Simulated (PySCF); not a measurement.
**OH (SMILES [OH]) at UM06-L/aug-cc-pVTZ**

What is the vertical electron affinity of OH at UM06-L/aug-cc-pVTZ? The job is set up through a Python script.

The results are computed with PySCF 2.14.0.

2 further runs of the same task are left out: 2 set aside as unsound or not needed.

**What is known from experiment.**

The best established values for the free radical concern the A ²Σ⁺–X ²Π transition. Comb-referenced laser-induced fluorescence on a cold molecular beam puts the v = 0 origin of A at 971954529.2 MHz for ¹⁶OH and at 973940524.8 MHz for ¹⁶OD, the latter with errors of 0.021 and 0.062 MHz [1]. These are origins of an effective Hamiltonian written in N². The stretch is softer in A than in X, so zero-point energy lowers the origin by roughly 280 cm⁻¹ in OH and 200 cm⁻¹ in OD relative to the difference between the potential minima.

For OD, a fit to earlier term values gives 32528.873 cm⁻¹, counted from the lowest X level [2]. This is about 42 cm⁻¹ above the beam value because the zero of energy differs.

The rotational constants of A (v = 0) are 508601.5809 ± 0.0053 MHz for OH and 271124.841 ± 0.013 MHz for OD [1]. For X (v = 0), a global fit from earlier work gives 555661.4693 and 296158.6891 MHz [1], while another set based on earlier data has 18.5504 and 9.8831 cm⁻¹ [2]. The two OH values differ by about 0.016 cm⁻¹, probably through the form of the Hamiltonian. The spin-orbit constant of X in OH, also from earlier data, is −139.0746 cm⁻¹ [2].

Hyperfine constants of A (v = 0) come from fits that join the beam lines to earlier splittings. For the proton, b_F is 772.077 ± 0.026 MHz and c is 161.732 ± 0.068 MHz; for the deuteron they are 118.468 ± 0.020 and 24.863 ± 0.056 MHz, with eQq₀ = 0.277 ± 0.026 MHz [1]. The ratios of H to D, near 6.5, are those expected from the nuclear moments.

The D ²Σ⁻ state was measured by vacuum-ultraviolet Fourier-transform absorption in discharges through water vapour and helium. Counted from the lowest X level, its v = 0 and v = 1 origins are 81798.3457 ± 0.0084 and 84361.745 ± 0.033 cm⁻¹ in OH, and 81904.8700 ± 0.0092 and 83813.5024 ± 0.0059 cm⁻¹ in OD [2]. The vibrational intervals are thus 2563.40 and 1908.63 cm⁻¹. In OD, B is 8.22893 ± 0.00045 cm⁻¹ for v = 0 and 8.0568 ± 0.0059 cm⁻¹ for v = 1 [2].

Matrix values are less direct. The OH stretch lies at 3548.5 cm⁻¹ in irradiated, carbon-doped solid argon at 10 K [4]. A harmonic frequency for the free radical should be roughly 190 cm⁻¹ higher, mostly through anharmonicity, with some 20 cm⁻¹ due to the matrix. In solid neon at 7 K, OH from photolysed trace water shows sharp lines at 308 and 283 nm [3], which match the 0–0 and 1–0 bands of A–X.

The most doubtful value for structural comparison is B = 15.201 ± 0.014 cm⁻¹ for D (v = 0) in OH, a locally perturbed level fitted with higher-order terms [2]. It is about two per cent below what mass scaling from OD gives.

Sources

[1] "Precision spectra of $A\, ^2\Sigma^+,v'=0 \leftarrow X\, ^2\Pi_{3/2},v''=0,J''=3/2$ transitions in $^{16}$OH and $^{16}$OD" (2018, arXiv:1805.10194)
[2] "High-resolution one-photon absorption spectroscopy of the $D\,{}^2\Sigma^- \leftarrow X\,{}^2\Pi$ system of radical OH and OD" (2017, arXiv:1709.02509)
[3] "Can neutral and ionized PAHs be carriers of the UV extinction bump and the diffuse interstellar bands?" (2011, arXiv:1108.2972)
[4] "Laboratory experiments on the low temperature formation of carbonaceous grains in the ISM" (2017, arXiv:1710.08445)

This is context; the session makes no direct comparison.

## Step 1: Starting point

OH has 2 atoms, charge 0, and is taken as a doublet. SMILES: `[OH]`. The shape is that of a PBE0-D4/def2-TZVP optimisation.

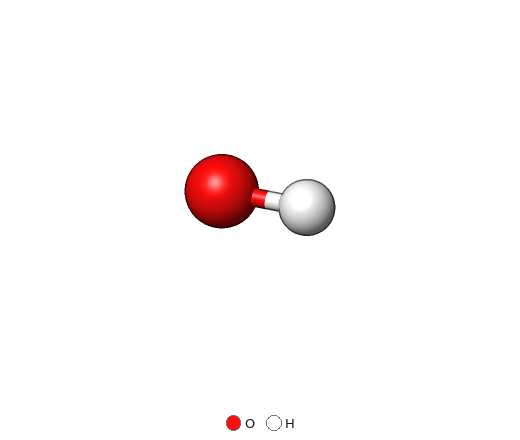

Viewed from a chosen angle; oxygen red, hydrogen white.

## Step 2: A single-point energy at UM06-L/aug-cc-pVTZ

run.py

```python
# [OH]
from pyscf import gto, dft

mol = gto.M(
    atom=[
    ('O', (0.415880, -0.133150, 0.214550)),
    ('H', (-0.415880, 0.133150, -0.214550)),
],
    basis='aug-cc-pvtz',
    spin=1,
    verbose=3,
    max_memory=1860,
)

mf = dft.UKS(mol, xc='m06-l')
mf.grids.level = 5
mf.conv_tol = 1e-10
mf.kernel()
if not mf.converged:
    mf = mf.newton().run(mf.mo_coeff, mf.mo_occ)

e_final = mf.e_tot
print(f'total energy: {e_final:.8f} hartree')
```

The run is started by

```sh
OMP_NUM_THREADS=1 python run.py
```

Log:

```text
converged SCF energy = -75.7501385661759  <S^2> = 0.75484225  2S+1 = 2.0048364
total energy: -75.75013857 hartree
```

Wall time 14 s (1 thread of Arm Neoverse V2, shared host); peak memory 0.36 GiB.

## Step 3: The singlet anion

job.py

```python
from pyscf import gto, dft

molecule = gto.M(
    atom='''
O        0.415880      -0.133150       0.214550
H       -0.415880       0.133150      -0.214550
''',
    basis='aug-cc-pvtz',
    max_memory=1860,
    charge=-1,
    verbose=3,
)

myscf = dft.RKS(molecule)
myscf.xc = 'm06-l'
myscf.conv_tol = 1e-10
myscf.grids.level = 5
myscf.kernel()
if not myscf.converged:
    myscf = myscf.newton().run(myscf.mo_coeff, myscf.mo_occ)

etot = myscf.e_tot
print(f'total energy: {etot:.8f} hartree')
```

The run is started by

```sh
OMP_NUM_THREADS=1 python job.py
```

Log:

```text
converged SCF energy = -75.8060621312459
total energy: -75.80606213 hartree
```

Run time: 6.3 s. Hardware: 1 thread of Arm Neoverse V2, shared host; peak memory 0.35 GiB.

## Step 4: Results

Level: UM06-L/aug-cc-pVTZ.

| quantity | value |
| --- | --- |
| doublet OH: total energy | -75.75014 Eh |
| doublet OH: dipole moment | 1.62 D |
| doublet OH: HOMO energy (highest over α and β) | -7.54 eV |
| doublet OH: LUMO energy (lowest over α and β) | -5.27 eV |
| doublet OH: ⟨S²⟩ | 0.755 |
| singlet anion: total energy | -75.80606 Eh |
| singlet anion: HOMO energy | 2.26 eV |
| singlet anion: LUMO energy | 4.14 eV |
| singlet anion: HOMO–LUMO gap (to an unbound level, set by the basis) | 1.88 eV |
| vertical electron affinity (to the singlet anion) | 1.522 eV |

What this shows: At fixed nuclei the extra electron is bound by 1.52 eV (147 kJ/mol). The HOMO (singlet anion) lies at positive energy, 2.26 eV, as semi-local functionals often give for anions; only total energies tell whether the electron is bound.
